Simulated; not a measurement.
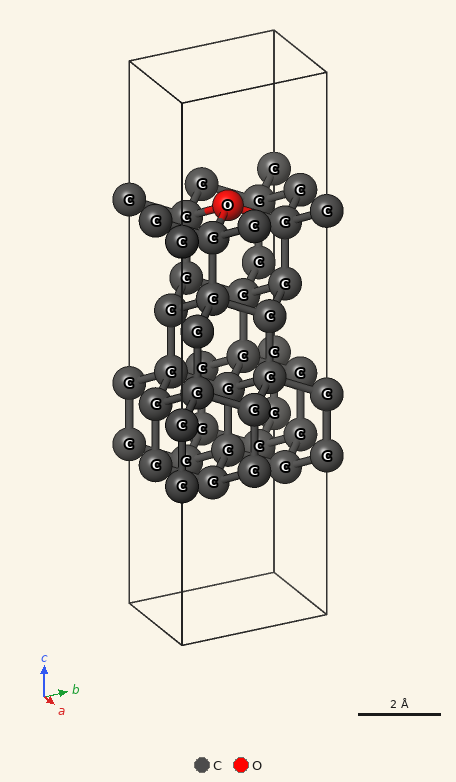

Figure 1. The structure as given in the input (ball-and-stick view of the cell of the calculation, with the vacuum cut short, seen slightly off an axis). An atom can appear more than once, as a periodic image. Near neighbours in the periodic cell (some may lie outside the picture): C has 3 C at 1.54 Å; C has 4 C at 1.54 Å; C has 3 C at 1.54 Å and 1 O at 1.54 Å; O has 3 C at 1.54 Å.

**Geometry relaxation of C$_{31}$O (part 1 of 3)**

The run: geometry relaxation of C$_{31}$O (slab, 32 atoms in the cell). Method and program: DFT PBE, scalar-relativistic, plane waves, PAW, no spin polarisation.

The structure derives from an entry of the Crystallography Open Database. The input holds or restrains some coordinates. Forces given for the steps count only the free coordinates. It belongs to a series of runs on one base structure; here: O in place of C, atoms relaxed.

**Output**
```
Engine: dft, aarch64-unknown-linux-gnu
Pseudopotentials: kind: paw
Pseudopotential: C, paw, valence charge 4, recommended cutoff 420 eV (normal), C.paw
Pseudopotential: O, paw, valence charge 6, recommended cutoff 420 eV (normal), O.paw
Functional definition: PBE
  parameter kappa = 0.804
  parameter beta = 0.06672455060314922
  exchange = pbe_x(kappa = kappa, mu = beta*pi^2/3)
  correlation = pbe_c(beta = beta)
Crystal: 32 atoms, lattice volume = 544.110 Å³
Basis set: ecut = 600 eV, 18021 PW (Γ), exchange–correlation on 90×90×400 points (8 copies of the dense FFT grid, shifted against one another)
Bands: 97, of which v1, the nominal top of the filled ones, is band 65 counted from 1 (64 counted from 0)
Symmetry: 6 space group operations
Space group: P3m1 (ITA 156), of the structure as read, at distance tolerance 8.2e-5 Å
k-points: 7 of 36 (time reversal used)
Non-local potential: C, projectors of the file, l = 0: 2, l = 1: 2, l = 2: 1
Non-local potential: O, projectors of the file, l = 0: 2, l = 1: 2, l = 2: 1
PAW form: soft (Blöchl's): semilocal exchange-correlation on the pseudo side does not see the compensation charge
PAW one-centre angular grid: C, 110 points (default); XC on 64 Gauss nodes
PAW one-centre angular grid: O, 110 points (default); XC on 64 Gauss nodes
Initial density: superposition of atomic densities (neutral atoms: chi_scale 0, normalization atom), corrected by the library's trained network
Initial wavefunctions: pseudopotential atomic-orbital guess
Functional: x = pbe(κ = 0.804, μ = 0.2195149727645171), c = pbe(β = 0.06672455060314922)
SCF iter   1: F=—  HF=-8323.704798 eV  |F-HF|=—  |Δ(HF+E_count)|=         —  Δρ=1.83e-2  dr2=1.96e1  ethr=1.77e-3  p=0.064 e·Å  D=2.14e-2 V/Å  ΔV_dip=-0.53 eV  dr2_dipole=8.62e0  V_vac-E_F(+/−)=5.94/6.47 eV  ⟨swp⟩=11.1  Hψ=4817  notcnv=0  defer=120
efield: sawtooth ramp at fractional position 0.9800 (placed from the atoms, in the widest stretch of the axis that holds none; the zero of the levels goes with the place), width 0.0400; the density the first Hamiltonian is built on has a dipole p = 0.064 e·Å; the dipole correction subtracts the counter field D = 2.14e-2 V/Å, which shifts the + side's vacuum level by -0.53 eV against the − side's; the planar-averaged density in the ramp window peaks in size at 2.2e-5 e/Å³
preconditioner: auto → LDOS  [metal: Δε(μ)=0.010 eV  Ē_g=15.685 eV  σ=0.100 eV  W_gap=0.06  n_scr=94 (ndim 8)  ℏωp=18.2 eV  f_vac=0.595  D(μ)=23.62/eV (n_scr^D=202)  β→1.0]
SCF iter   2: F=—  HF=-8323.585421 eV  |F-HF|=—  |Δ(HF+E_count)|=   1.19e-1  Δρ=2.53e-2  dr2=4.20e1  ethr=1.77e-3  p=-0.031 e·Å  D=-1.02e-2 V/Å  ΔV_dip=0.25 eV  dr2_dipole=1.86e1  V_vac-E_F(+/−)=6.27/6.02 eV  ⟨swp⟩=2.0  Hψ=829  notcnv=0  defer=162
SCF iter   3: F=—  HF=-8323.399943 eV  |F-HF|=—  |Δ(HF+E_count)|=   1.85e-1  Δρ=6.26e-3  dr2=1.03e0  ethr=1.77e-3  p=-0.002 e·Å  D=-7.81e-4 V/Å  ΔV_dip=0.02 eV  dr2_dipole=2.68e-1  V_vac-E_F(+/−)=6.13/6.11 eV  ⟨swp⟩=1.4  Hψ=519  notcnv=0  defer=162
SCF iter   4: F=—  HF=-8323.346906 eV  |F-HF|=—  |Δ(HF+E_count)|=   5.30e-2  Δρ=5.02e-3  dr2=1.10e0  ethr=7.95e-4  p=-0.046 e·Å  D=-1.51e-2 V/Å  ΔV_dip=0.37 eV  dr2_dipole=3.98e-1  V_vac-E_F(+/−)=6.14/5.77 eV  ⟨swp⟩=1.9  Hψ=536  notcnv=0  defer=162
SCF iter   5: F=—  HF=-8323.332711 eV  |F-HF|=—  |Δ(HF+E_count)|=   1.42e-2  Δρ=2.68e-3  dr2=2.77e-1  ethr=7.95e-4  p=-0.059 e·Å  D=-1.95e-2 V/Å  ΔV_dip=0.48 eV  dr2_dipole=9.42e-2  V_vac-E_F(+/−)=6.13/5.65 eV  ⟨swp⟩=1.0  Hψ=784  notcnv=0  defer=164
SCF iter   6: F=—  HF=-8323.325263 eV  |F-HF|=—  |Δ(HF+E_count)|=   7.45e-3  Δρ=1.31e-3  dr2=6.54e-2  ethr=2.13e-4  p=-0.065 e·Å  D=-2.17e-2 V/Å  ΔV_dip=0.54 eV  dr2_dipole=1.98e-2  V_vac-E_F(+/−)=6.14/5.61 eV  ⟨swp⟩=1.0  Hψ=514  notcnv=0  defer=164
SCF iter   7: F=—  HF=-8323.322535 eV  |F-HF|=—  |Δ(HF+E_count)|=   2.73e-3  Δρ=5.79e-4  dr2=1.59e-2  ethr=5.03e-5  p=-0.063 e·Å  D=-2.08e-2 V/Å  ΔV_dip=0.51 eV  dr2_dipole=2.79e-3  V_vac-E_F(+/−)=6.16/5.65 eV  ⟨swp⟩=2.0  Hψ=546  notcnv=0  defer=164
SCF iter   8: F=—  HF=-8323.321911 eV  |F-HF|=—  |Δ(HF+E_count)|=   6.24e-4  Δρ=3.20e-4  dr2=9.35e-4  ethr=1.22e-5  p=-0.056 e·Å  D=-1.87e-2 V/Å  ΔV_dip=0.46 eV  dr2_dipole=5.85e-6  V_vac-E_F(+/−)=6.18/5.71 eV  ⟨swp⟩=2.3  Hψ=735  notcnv=0  defer=164
SCF iter   9: F=—  HF=-8323.321838 eV  |F-HF|=—  |Δ(HF+E_count)|=   7.26e-5  Δρ=2.66e-4  dr2=1.99e-3  ethr=7.19e-7  p=-0.053 e·Å  D=-1.76e-2 V/Å  ΔV_dip=0.44 eV  dr2_dipole=9.61e-4  V_vac-E_F(+/−)=6.18/5.74 eV  ⟨swp⟩=2.0  Hψ=942  notcnv=0  defer=164
SCF iter  10: F=—  HF=-8323.321802 eV  |F-HF|=—  |Δ(HF+E_count)|=   3.65e-5  Δρ=1.23e-4  dr2=3.27e-4  ethr=7.19e-7  p=-0.051 e·Å  D=-1.71e-2 V/Å  ΔV_dip=0.42 eV  dr2_dipole=1.42e-4  V_vac-E_F(+/−)=6.18/5.76 eV  ⟨swp⟩=1.3  Hψ=516  notcnv=0  defer=164
SCF iter  11: F=—  HF=-8323.321800 eV  |F-HF|=—  |Δ(HF+E_count)|=   1.86e-6  Δρ=7.60e-5  dr2=1.35e-4  ethr=2.51e-7  p=-0.051 e·Å  D=-1.69e-2 V/Å  ΔV_dip=0.42 eV  dr2_dipole=5.83e-5  V_vac-E_F(+/−)=6.18/5.76 eV  ⟨swp⟩=1.7  Hψ=550  notcnv=0  defer=164
SCF iter  12: F=—  HF=-8323.321799 eV  |F-HF|=—  |Δ(HF+E_count)|=   1.20e-6  Δρ=3.76e-5  dr2=4.53e-5  ethr=1.04e-7  p=-0.050 e·Å  D=-1.67e-2 V/Å  ΔV_dip=0.41 eV  dr2_dipole=1.85e-5  V_vac-E_F(+/−)=6.18/5.76 eV  ⟨swp⟩=2.0  Hψ=801  notcnv=0  defer=164
SCF iter  13: F=-8323.321796 eV  HF=-8323.321798 eV  |F-HF|=2.39e-6  |Δ(HF+E_count)|=   2.33e-7  Δρ=9.81e-6  dr2=2.27e-6  ethr=3.08e-8  p=-0.050 e·Å  D=-1.67e-2 V/Å  ΔV_dip=0.41 eV  dr2_dipole=6.83e-7  V_vac-E_F(+/−)=6.17/5.76 eV  ⟨swp⟩=26.4  Hψ=5849  notcnv=0
SCF 1 converged in 13 iterations: F = -8323.321796 eV  dr2 = 2.27e-6
  greatest PAW one-centre occupation: 0.865 electrons in one spin orbital (limit 2), on the O atom at site 31 (counted from 0), in its partial waves of l = 0
relax step   1: F+E_penalty+E_count = -8323.32179590 eV  Δ(F+E_penalty+E_count) = +0.000e0 eV  max|allowed force component| = 3.814e0 eV/Å  Δτ_max = 0.0000 Å  (13 SCF iters, dr2 threshold 4.00e-5 eV, accepted)
Initial density: handed on by an earlier stage of this run
Initial wavefunctions: those handed on with the density
iter 1 solved again at ethr=8.35e-4 eV; its pass at ethr=3.10e-3 eV (dr2=1.09e0 eV) is discarded
SCF iter   1: F=—  HF=-8323.999085 eV  |F-HF|=—  |Δ(HF+E_count)|=         —  Δρ=6.68e-3  dr2=6.81e-1  ethr=8.35e-4  p=-0.050 e·Å  D=-1.67e-2 V/Å  ΔV_dip=0.41 eV  dr2_dipole=2.61e-1  V_vac-E_F(+/−)=6.17/5.76 eV  ⟨swp⟩=1.1  Hψ=2122  notcnv=0  defer=159
efield: sawtooth ramp at fractional position 0.9800 (handed on by an earlier solve), width 0.0400; the density the first Hamiltonian is built on has a dipole p = -0.050 e·Å; the dipole correction subtracts the counter field D = -1.67e-2 V/Å, which shifts the + side's vacuum level by +0.41 eV against the − side's; the planar-averaged density in the ramp window peaks in size at 1.5e-7 e/Å³
eigensolver tolerance schedule: the retry pair's looser diagonalisation over-reported the residual by 0.60 of it (diagonalisation noise at 0.28 of the residual, at the tolerance the schedule requests for it); recorded, not acted on — ethr = c·dr2/N_el stays at c = 1.0e-1
preconditioner: auto → LDOS  [metal: Δε(μ)=0.009 eV  Ē_g=15.683 eV  σ=0.100 eV  W_gap=0.05  n_scr=94 (ndim 8)  ℏωp=18.2 eV  f_vac=0.600  D(μ)=31.64/eV (n_scr^D=330)  β→1.0]
SCF iter   2: F=—  HF=-8323.969518 eV  |F-HF|=—  |Δ(HF+E_count)|=   2.96e-2  Δρ=4.51e-3  dr2=2.02e-1  ethr=5.24e-4  p=-0.029 e·Å  D=-9.75e-3 V/Å  ΔV_dip=0.24 eV  dr2_dipole=5.97e-2  V_vac-E_F(+/−)=6.01/5.77 eV  ⟨swp⟩=2.6  Hψ=1052  notcnv=0  defer=159
SCF iter   3: F=—  HF=-8323.960134 eV  |F-HF|=—  |Δ(HF+E_count)|=   9.38e-3  Δρ=3.25e-3  dr2=1.09e-1  ethr=1.55e-4  p=-0.026 e·Å  D=-8.49e-3 V/Å  ΔV_dip=0.21 eV  dr2_dipole=3.03e-2  V_vac-E_F(+/−)=5.99/5.78 eV  ⟨swp⟩=2.0  Hψ=1073  notcnv=0  defer=160
SCF iter   4: F=—  HF=-8323.950859 eV  |F-HF|=—  |Δ(HF+E_count)|=   9.27e-3  Δρ=6.26e-4  dr2=8.53e-3  ethr=8.35e-5  p=-0.024 e·Å  D=-7.88e-3 V/Å  ΔV_dip=0.19 eV  dr2_dipole=2.77e-3  V_vac-E_F(+/−)=5.98/5.78 eV  ⟨swp⟩=2.1  Hψ=1089  notcnv=0  defer=161
SCF iter   5: F=—  HF=-8323.950578 eV  |F-HF|=—  |Δ(HF+E_count)|=   2.80e-4  Δρ=3.88e-4  dr2=1.50e-3  ethr=6.56e-6  p=-0.021 e·Å  D=-7.11e-3 V/Å  ΔV_dip=0.18 eV  dr2_dipole=2.73e-4  V_vac-E_F(+/−)=5.96/5.79 eV  ⟨swp⟩=1.6  Hψ=711  notcnv=0  defer=161
SCF iter   6: F=—  HF=-8323.950429 eV  |F-HF|=—  |Δ(HF+E_count)|=   1.49e-4  Δρ=8.96e-5  dr2=8.57e-5  ethr=1.15e-6  p=-0.018 e·Å  D=-6.05e-3 V/Å  ΔV_dip=0.15 eV  dr2_dipole=3.84e-6  V_vac-E_F(+/−)=5.94/5.79 eV  ⟨swp⟩=2.3  Hψ=916  notcnv=0  defer=161
SCF iter   7: F=—  HF=-8323.950436 eV  |F-HF|=—  |Δ(HF+E_count)|=   7.22e-6  Δρ=9.87e-5  dr2=3.21e-4  ethr=6.59e-8  p=-0.018 e·Å  D=-6.05e-3 V/Å  ΔV_dip=0.15 eV  dr2_dipole=1.42e-4  V_vac-E_F(+/−)=5.94/5.79 eV  ⟨swp⟩=19.7  Hψ=4737  notcnv=0
SCF iter   8: F=-8323.950366 eV  HF=-8323.950434 eV  |F-HF|=6.80e-5  |Δ(HF+E_count)|=   2.42e-6  Δρ=4.50e-5  dr2=5.24e-5  ethr=6.59e-8  p=-0.018 e·Å  D=-6.08e-3 V/Å  ΔV_dip=0.15 eV  dr2_dipole=2.05e-5  V_vac-E_F(+/−)=5.94/5.79 eV  ⟨swp⟩=11.7  Hψ=3050  notcnv=0
SCF 2 converged in 8 iterations: F = -8323.950366 eV  dr2 = 5.24e-5
[... from here on the iterations of each SCF are left out, up to the last one ...]
relax step   2: F+E_penalty+E_count = -8323.95036600 eV  Δ(F+E_penalty+E_count) = -6.286e-1 eV  max|allowed force component| = 2.413e0 eV/Å  Δτ_max = 0.0450 Å  (8 SCF iters, dr2 threshold 1.00e-4 eV, accepted)
efield: sawtooth ramp at fractional position 0.9800 (handed on by an earlier solve), width 0.0400; the density the first Hamiltonian is built on has a dipole p = -0.018 e·Å; the dipole correction subtracts the counter field D = -6.08e-3 V/Å, which shifts the + side's vacuum level by +0.15 eV against the − side's; the planar-averaged density in the ramp window peaks in size at 3.6e-7 e/Å³
preconditioner: auto → LDOS  [metal: Δε(μ)=0.010 eV  Ē_g=15.601 eV  σ=0.100 eV  W_gap=0.06  n_scr=94 (ndim 8)  ℏωp=18.2 eV  f_vac=0.599  D(μ)=30.45/eV (n_scr^D=318)  β→1.0]
SCF 3 converged in 8 iterations: F = -8324.258986 eV  dr2 = 5.64e-5
relax step   3: F+E_penalty+E_count = -8324.25898607 eV  Δ(F+E_penalty+E_count) = -3.086e-1 eV  max|allowed force component| = 6.753e-1 eV/Å  Δτ_max = 0.1167 Å  (8 SCF iters, dr2 threshold 1.00e-4 eV, accepted)
efield: sawtooth ramp at fractional position 0.9800 (handed on by an earlier solve), width 0.0400; the density the first Hamiltonian is built on has a dipole p = 0.022 e·Å; the dipole correction subtracts the counter field D = 7.42e-3 V/Å, which shifts the + side's vacuum level by -0.18 eV against the − side's; the planar-averaged density in the ramp window peaks in size at 7.5e-7 e/Å³
preconditioner: auto → LDOS  [metal: Δε(μ)=0.011 eV  Ē_g=15.549 eV  σ=0.100 eV  W_gap=0.06  n_scr=94 (ndim 8)  ℏωp=18.2 eV  f_vac=0.600  D(μ)=30.52/eV (n_scr^D=318)  β→1.0]
SCF 4 converged in 9 iterations: F = -8324.270072 eV  dr2 = 1.88e-5
relax step   4: F+E_penalty+E_count = -8324.27007197 eV  Δ(F+E_penalty+E_count) = -1.109e-2 eV  max|allowed force component| = 5.762e-1 eV/Å  Δτ_max = 0.0480 Å  (9 SCF iters, dr2 threshold 3.57e-5 eV, accepted)
efield: sawtooth ramp at fractional position 0.9800 (handed on by an earlier solve), width 0.0400; the density the first Hamiltonian is built on has a dipole p = 0.023 e·Å; the dipole correction subtracts the counter field D = 7.52e-3 V/Å, which shifts the + side's vacuum level by -0.19 eV against the − side's; the planar-averaged density in the ramp window peaks in size at 4.9e-7 e/Å³
preconditioner: auto → LDOS  [metal: Δε(μ)=0.018 eV  Ē_g=15.568 eV  σ=0.100 eV  W_gap=0.10  n_scr=94 (ndim 8)  ℏωp=18.2 eV  f_vac=0.600  D(μ)=30.56/eV (n_scr^D=318)  β→1.0]
SCF 5 converged in 6 iterations: F = -8324.283840 eV  dr2 = 2.34e-5
relax step   5: F+E_penalty+E_count = -8324.28384008 eV  Δ(F+E_penalty+E_count) = -1.377e-2 eV  max|allowed force component| = 4.774e-1 eV/Å  Δτ_max = 0.0308 Å  (6 SCF iters, dr2 threshold 2.60e-5 eV, accepted)
efield: sawtooth ramp at fractional position 0.9800 (handed on by an earlier solve), width 0.0400; the density the first Hamiltonian is built on has a dipole p = 0.028 e·Å; the dipole correction subtracts the counter field D = 9.32e-3 V/Å, which shifts the + side's vacuum level by -0.23 eV against the − side's; the planar-averaged density in the ramp window peaks in size at 3.6e-7 e/Å³
preconditioner: auto → LDOS  [metal: Δε(μ)=0.017 eV  Ē_g=15.563 eV  σ=0.100 eV  W_gap=0.09  n_scr=94 (ndim 8)  ℏωp=18.2 eV  f_vac=0.600  D(μ)=30.51/eV (n_scr^D=318)  β→1.0]
SCF 6 converged in 4 iterations: F = -8324.291758 eV  dr2 = 1.70e-5
relax step   6: F+E_penalty+E_count = -8324.29175764 eV  Δ(F+E_penalty+E_count) = -7.918e-3 eV  max|allowed force component| = 1.177e-1 eV/Å  Δτ_max = 0.0111 Å  (4 SCF iters, dr2 threshold 1.00e-4 eV, accepted)
```

Time and hardware: the PBE relaxation behind this (32 atoms in its input) took 2.7 min of wall time on 4 threads of Arm Neoverse V1, with a peak memory of 2.2 GiB. Command: `dft run input.yaml --threads 4 --pin off --max-ram 8847MiB --backend cpu --events-out ev --progress --plain --runs-dir out`. The host was shared with other jobs. The program was a development build.
